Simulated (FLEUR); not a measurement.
# KTiS2: cost and accuracy of all numerical settings together, part 2 of 2

One start of KTiS2 is run at each rung of all numerical settings together.

FLEUR MaX-R8.1; PBEsol with U = 3 eV on Ti d (around mean field); all-electron FLAPW, Dirac cores, scalar-relativistic bands.

So far, largest spin moment in the muffin-tin sphere (μB): step 2 (rung 1 (Kmax 2.66 1/bohr, mesh 4×4×4), start ferro +) 0.728; step 3 (rung 2 (Kmax 3.28 1/bohr, mesh 4×4×4), start ferro +) 0.419; step 4 (rung 3 (Kmax 4.1 1/bohr, mesh 8×8×8), start ferro +) 0.839.

### 5. Rung 4 (Kmax 4.71 1/bohr, mesh 10×10×10), start ferro +

The k list default-1 (kpts.xml, not shown) is a Γ-centred 10×10×10 mesh.

Contents of inp.xml:

```
<?xml version="1.0" encoding="UTF-8" standalone="no"?>
<fleurInput fleurInputVersion="0.39">
   <comment>
      KTiS2
   </comment>
   <calculationSetup>
      <cutoffs Kmax="4.71" Gmax="14.1" GmaxXC="14.1" numbands="0"/>
      <scfLoop itmax="130" minDistance="0.0001" maxIterBroyd="15" imix="Anderson" alpha="0.05" precondParam="0.0" spinf="2.0" sdNocoIR="T"/>
      <coreElectrons ctail="T" frcor="F" kcrel="0" coretail_lmax="0"/>
      <xcFunctional name="PBEs" relativisticCorrections="F"/>
      <magnetism jspins="2"/>
      <soc l_soc="F" theta="0.0" phi="0.0" spav="F"/>
      <expertModes spex="0" secvar="F"/>
      <geometryOptimization l_f="F" forcealpha="1.0" forcemix="BFGS" epsdisp="0.00001" epsforce="0.00001"/>
      <ldaU l_linMix="F" mixParam="0.05" spinf="1.0"/>
   </calculationSetup>
   <cell>
      <bzIntegration valenceElectrons="33.0" mode="hist" fermiSmearingEnergy="0.00293995">
         <kPointListSelection listName="default-1"/>
         <xi:include xmlns:xi="http://www.w3.org/2001/XInclude" href="kpts.xml"> </xi:include>
      </bzIntegration>
      <xi:include xmlns:xi="http://www.w3.org/2001/XInclude" href="sym.xml"> </xi:include>
      <bulkLattice scale="1.0">
         <bravaisMatrix>
            <row-1>    3.4606137840291584     1.9979862997149860    13.7890861444107689</row-1>
            <row-2>   -3.4606137840291584     1.9979862997149860    13.7890861444107689</row-2>
            <row-3>    0.0000000000000000    -3.9959725996000470    13.7890861443918720</row-3>
         </bravaisMatrix>
      </bulkLattice>
   </cell>
   <atomSpecies>
      <species name="Potassium (K)" element="K" atomicNumber="19">
         <mtSphere radius="2.8" gridPoints="925" logIncrement="0.013"/>
         <atomicCutoffs lmax="10" lnonsphr="8"/>
         <electronConfig flipSpins="F">
            <coreConfig>(1s1/2) (2s1/2) (2p1/2) (2p3/2)</coreConfig>
            <valenceConfig>(3s1/2) (3p1/2) (3p3/2) (4s1/2)</valenceConfig>
            <stateOccupation state="(4s1/2)" spinUp="0.500000" spinDown="0.500000"/>
         </electronConfig>
         <energyParameters s="4" p="4" d="3" f="4"/>
         <lo type="SCLO" l="0" n="3" eDeriv="0"/>
         <lo type="SCLO" l="1" n="3" eDeriv="0"/>
      </species>
      <species name="Titanium (1.002" element="Ti" atomicNumber="22">
         <mtSphere radius="2.8" gridPoints="925" logIncrement="0.013"/>
         <atomicCutoffs lmax="10" lnonsphr="8"/>
         <electronConfig flipSpins="F">
            <coreConfig>(1s1/2) (2s1/2) (2p1/2) (2p3/2)</coreConfig>
            <valenceConfig>(3s1/2) (3p1/2) (3p3/2) (4s1/2) (3d3/2) (3d5/2)</valenceConfig>
            <stateOccupation state="(3d3/2)" spinUp="0.4" spinDown="0.4"/>
            <stateOccupation state="(3d5/2)" spinUp="1.101" spinDown="0.099"/>
         </electronConfig>
         <energyParameters s="4" p="4" d="3" f="4"/>
         <ldaU l="2" U="3.0" J="0.0" l_amf="T"/>
         <lo type="SCLO" l="0" n="3" eDeriv="0"/>
         <lo type="SCLO" l="1" n="3" eDeriv="0"/>
      </species>
      <species name="Sulfur (S)" element="S" atomicNumber="16">
         <mtSphere radius="1.83" gridPoints="605" logIncrement="0.019"/>
         <atomicCutoffs lmax="10" lnonsphr="8"/>
         <electronConfig flipSpins="F">
            <coreConfig>(1s1/2) (2s1/2) (2p1/2) (2p3/2)</coreConfig>
            <valenceConfig>(3s1/2) (3p1/2) (3p3/2)</valenceConfig>
            <stateOccupation state="(3p1/2)" spinUp="0.666667" spinDown="0.666667"/>
            <stateOccupation state="(3p3/2)" spinUp="1.333333" spinDown="1.333333"/>
         </electronConfig>
         <energyParameters s="3" p="3" d="3" f="4"/>
      </species>
   </atomSpecies>
   <atomGroups>
      <atomGroup species="Potassium (K)">
         <relPos label="                   1">1.000/2.000 1.000/2.000 1.000/2.000</relPos>
         <force calculate="T" relaxXYZ="TTT"/>
      </atomGroup>
      <atomGroup species="Titanium (1.002">
         <relPos label="                   2">.0000000000 .0000000000 .0000000000</relPos>
         <force calculate="T" relaxXYZ="TTT"/>
      </atomGroup>
      <atomGroup species="Sulfur (S)">
         <relPos label="                   3">-.2705260000 -.2705260000 -.2705260000</relPos>
         <relPos label="                   4">.2705260000 .2705260000 .2705260000</relPos>
         <force calculate="T" relaxXYZ="TTT"/>
      </atomGroup>
   </atomGroups>
   <output dos="F" band="F" slice="F">
      <bandDOS minEnergy="-.5*Htr" maxEnergy="0.5*Htr" sigma="0.015" storeEVData="T"/>
      <plotting iplot="0" polar="F">
         <plot TwoD="T" vec1="  1.0  0.0  0.0" vec2="  0.0  1.0  0.0" vec3="  0.0  0.0  1.0" zero="  0.0  0.0  0.0" file="plot"/>
      </plotting>
      <moessbauerParams electricFieldGradient="F" isomerShift="F" coreHyperfine="F" valenceHyperfine="F"/>
   </output>
</fleurInput>
```

Contents of crystal.txt:

```
KTiS2
&input film=F cartesian=F /
1.83127795027  1.05728881752  7.29687014690
-1.83127795027  1.05728881752  7.29687014690
0.00000000000  -2.11457763513  7.29687014689
1.8897261246
1.0 1.0 1.0

4
19 0.50000000000  0.50000000000  0.50000000000
22 0.00000000000  0.00000000000  0.00000000000 : 1.002
16 0.72947400000  0.72947400000  0.72947400000
16 0.27052600000  0.27052600000  0.27052600000

&kpt div1=10 div2=10 div3=10 gamma=T /
```

Started as:

```bash
OMP_NUM_THREADS=1 inpgen -f crystal.txt > inpgen.log  # inp.xml is then edited as shown
OMP_NUM_THREADS=1 mpirun -n 4 fleur_MPI > fleur.log
```

What it wrote:

```text
[banner, memory and clock lines left out]
Welcome to FLEUR        (www.flapw.de)
      MaX-Release 8.1          (www.max-centre.eu)

 ========== k-point set info ==========
 Selected k-point list: default-1
 k-point list type: mesh
 10 x 10 x 10
 Number of k points: 116

 [... set-up left out ...]
 no density matrix found ... skipping LDA+U
 Reset of history
 Iteration:     1   Distance:       8.44584349 me/bohr^3
 Iteration:     2   Distance:       7.38251428 me/bohr^3
 Iteration:     3   Distance:       6.56912066 me/bohr^3
[...]
[... left out ...]
            <freeEnergy value="-2251.4156819001"/>
            <extrapolationTo0K value="-2251.4151232212"/>
         </totalEnergy>
         [... left out ...]
         <ldaUDensityMatrixConvergence>
            <distance spin="1" distance="0.000005"/>
            <distance spin="2" distance="0.000001"/>
         </ldaUDensityMatrixConvergence>
         <densityConvergence units="me/bohr^3">
            <chargeDensity spin="1" distance="0.0000344549"/>
            <chargeDensity spin="2" distance="0.0000322323"/>
            <overallChargeDensity distance="0.0000640010"/>
            <spinDensity distance="0.0000188676"/>
         </densityConvergence>
      </iteration>
```

Wall time 21 min (4 MPI ranks of Arm Neoverse V1, shared host); peak memory 0.57 GiB.

This step gave:

```yaml
free_energy: -61264.1417 eV
program_s_band_gap_on_this_mesh_in_a_metal_only_a_level_spacing: 0.01064 eV
magnetization: 0.9812 μB
final_state: ferromagnetic
largest_moment: 0.8397 μB
```

The largest moment is that of rung 3, at 4.2 times its CPU time.

### 6. Side by side

Ladder, by row:

| rung | Kmax (1/bohr) | mesh | lmax, lnonsphr | state from the first start | moment, first (μB) | CPU time (s), all starts |
| --- | --- | --- | --- | --- | --- | --- |
| 1 | 2.66 | 4x4x4 | 6, 4 | ferromagnetic | 0.7278 | 103.6 |
| 2 | 3.28 | 4x4x4 | 6, 6 | ferromagnetic | 0.4192 | 192.5 |
| 3 | 4.1 | 8x8x8 | 8, 6 | ferromagnetic | 0.8387 | 1199 |
| 4 | 4.71 | 10x10x10 | 10, 8 | ferromagnetic | 0.8397 | 5056 |

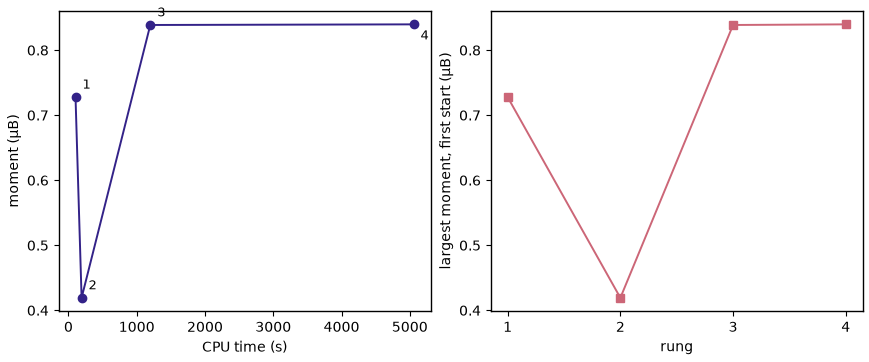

Result against cost, rungs numbered as in the table, and the moment by rung.

### 7. What came out

| Quantity | Value |
| --- | --- |
| range of the moment in the table, first start | 0.419 to 0.840 μB |
| range of CPU time | 1.7 min to 84 min |
| first rung from which all stay within 0.03 μB of the last | 3 |

From rung 3 on the result stays within 9.6e-4 μB of the last rung, inside the margin of 0.03 μB set for it, at 24 % of the last rung's cost. Only the parallel order fits this cell, so the ladder says nothing of other orders.

[Logs and program files are shortened in this print: banners, set-up blocks, solver, clock and traceback lines can be left out without a mark of their own.]

[Logs are printed without paths, hosts, clocks, repeated set-up lines and the standing remarks that a program may print on its own settings, such as how far it seeks lower states.]

[Hosts, paths, dates, database ids (printed as entryN), source tags and the programs' standing remarks are cut or masked in the printed files.]

[Where a cell is said to come from a database of computed structures, the database is the Materials Project.]
